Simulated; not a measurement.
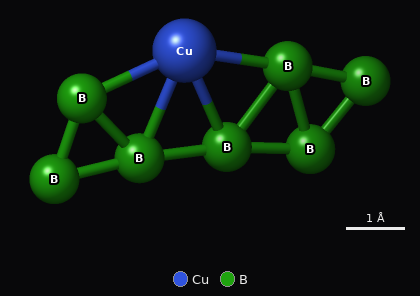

*The structure (ball-and-stick view, seen at an oblique angle). Sticks mark near contacts.*

**Single-point calculation, with input and output: CuB$_{7}$ (charge −1)**

- system: CuB$_{7}$, charge −1, multiplicity 2
- method: UHF-CCSD(T), frozen core with 3s3p of Cu, Zn/def2-SVPD

The geometry comes from this level: PBE-D4/def2-SVPD.

**Input**
```yaml
crystal:
  periodic: [false, false, false]
  atoms:
    - {symbol: Cu, position_ang: [-0.224639, 1.366897, 0.042332]}
    - {symbol: B, position_ang: [-2.936734, -0.297377, -0.306404]}
    - {symbol: B, position_ang: [-1.331189, -0.400874, -0.150016]}
    - {symbol: B, position_ang: [1.618199, 0.467930, 0.180804]}
    - {symbol: B, position_ang: [1.805571, -1.230884, 0.126030]}
    - {symbol: B, position_ang: [2.999826, -0.272184, 0.280755]}
    - {symbol: B, position_ang: [-2.221259, 1.066348, -0.171749]}
    - {symbol: B, position_ang: [0.290235, -0.699847, -0.001752]}
basis:
  gaussian: {orbitals: def2-SVPD, initial_orbitals: start.molden}
total_charge: -1
magnetization: {spin_polarized: true, initial_magnetization: 1}
correlation: {method: ccsd_t, frozen_orbitals: {B: 1, Cu: 9}}
scf: {omitted_lower_state_checks: [starts, cluster_reference]}
output: {orbitals: {seedname: orbitals}}
```

Run as:
```bash
dft run in.yaml --threads 4 --pin off --events-out ev --progress --plain --max-ram 4787MiB
```

**Output**
```
Functional definition: HF
  name "HF"
  cite "Fock, Z. Phys. 61, 126 (1930) doi:10.1007/BF01340294"
  parent pbe
  exchange = exact_x
  correlation = 0
these checks for a lower state are left out or cut short: starts, cluster_reference
1756 factors; integrals over basis functions are off by at most 6.1e-4 eV
mean field evaluation 1: about -49279.3761 eV, gradient 1.8e1 eV
mean field evaluation 2: about -49281.2537 eV, gradient 2.1e0 eV
mean field evaluation 4: about -49281.8605 eV, gradient 1.2e0 eV
mean field evaluation 8: about -49281.8749 eV, gradient 2.1e-3 eV
mean field -49281.87490424 eV, -1811.0754982764 hartree, gradient 4.4e-6 eV, S^2 2.043334; 0 other end points of the search recorded, 0 dependent functions left out
16 core orbitals not correlated: weight in the atoms' cores, before any rotation towards them, 1.000 or more for the frozen orbitals, at most 0.000 for the correlated occupied ones
reference -49281.87490424 eV, -1811.0754982764 hartree; 17, 16 occupied and 141, 142 virtual orbitals, 1756 factors
second order -24.76931980 eV of doubles, -0.00000000 eV of singles
cycle   1  -22.34139928 eV  change     2.4e0 eV  update   2.9e-1
cycle   2  -23.81635240 eV  change    -1.5e0 eV  update   2.2e-1
cycle   3  -24.25013771 eV  change   -4.3e-1 eV  update   8.8e-2
cycle   4  -24.39778730 eV  change   -1.5e-1 eV  update   5.1e-2
cycle   5  -24.43417480 eV  change   -3.6e-2 eV  update   3.1e-2
cycle   6  -24.47444378 eV  change   -4.0e-2 eV  update   2.2e-2
cycle   7  -24.50999275 eV  change   -3.6e-2 eV  update   1.5e-2
cycle   8  -24.53228289 eV  change   -2.2e-2 eV  update   1.0e-2
cycle   9  -24.54208699 eV  change   -9.8e-3 eV  update   6.9e-3
cycle  10  -24.55408109 eV  change   -1.2e-2 eV  update   4.4e-3
cycle  11  -24.55679775 eV  change   -2.7e-3 eV  update   3.1e-3
cycle  12  -24.55430577 eV  change    2.5e-3 eV  update   1.9e-3
cycle  13  -24.55748000 eV  change   -3.2e-3 eV  update   1.2e-3
cycle  14  -24.55591780 eV  change    1.6e-3 eV  update   8.3e-4
cycle  15  -24.55702530 eV  change   -1.1e-3 eV  update   5.3e-4
cycle  16  -24.55729246 eV  change   -2.7e-4 eV  update   3.1e-4
cycle  17  -24.55755278 eV  change   -2.6e-4 eV  update   2.0e-4
cycle  18  -24.55757563 eV  change   -2.3e-5 eV  update   1.2e-4
cycle  19  -24.55752393 eV  change    5.2e-5 eV  update   7.7e-5
cycle  20  -24.55751867 eV  change    5.3e-6 eV  update   5.1e-5
cycle  21  -24.55748471 eV  change    3.4e-5 eV  update   3.5e-5
cycle  22  -24.55745755 eV  change    2.7e-5 eV  update   2.6e-5
cycle  23  -24.55743263 eV  change    2.5e-5 eV  update   1.9e-5
cycle  24  -24.55739363 eV  change    3.9e-5 eV  update   1.3e-5
cycle  25  -24.55739393 eV  change   -3.0e-7 eV  update   1.0e-5
```

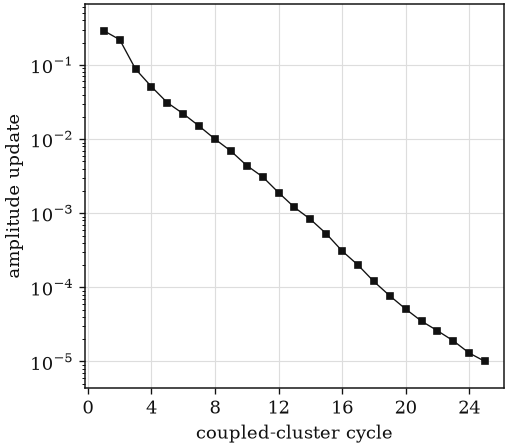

*Convergence of the coupled-cluster equations: amplitude update against the coupled-cluster cycle.*

The residual falls at every step.

```
perturbative correction -2.01368618 eV, -0.0740016023 hartree
Total energy: -49308.44598435 eV, -1812.0519674599 hartree
Checks for a lower state left out: starts, cluster_reference
```

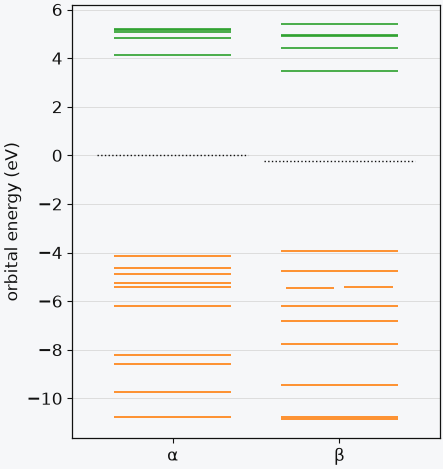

*Orbital energies near the frontier for α and β spins; the dotted line parts filled from empty levels, and levels within 0.02 eV of each other stand side by side.*

α: highest filled −4.14 eV, lowest empty 4.14 eV, 8.28 eV apart; β: highest filled −3.94 eV, lowest empty 3.48 eV, 7.42 eV apart.

**Key numbers**

- outcome: converged
- total energy: −49308.4460 eV
- mean-field energy: −49281.8749 eV
- CCSD correlation: −24.5574 eV
- (T) correction: −2.0137 eV
- T1 diagnostic: 0.058
- ⟨S²⟩: 2.043
- SCF solution under orbital rotations: stable
- HOMO (either spin): −3.94 eV
- LUMO (either spin): 3.48 eV
- hardware: 4 threads of AMD EPYC, 23 GiB of memory available, shared host
- wall time: 3.1 min (CPU time 12 min)
- peak memory: 4.2 GiB

⟨S²⟩ is 2.04 against 0.75 for a pure state: the solution is spin-contaminated.
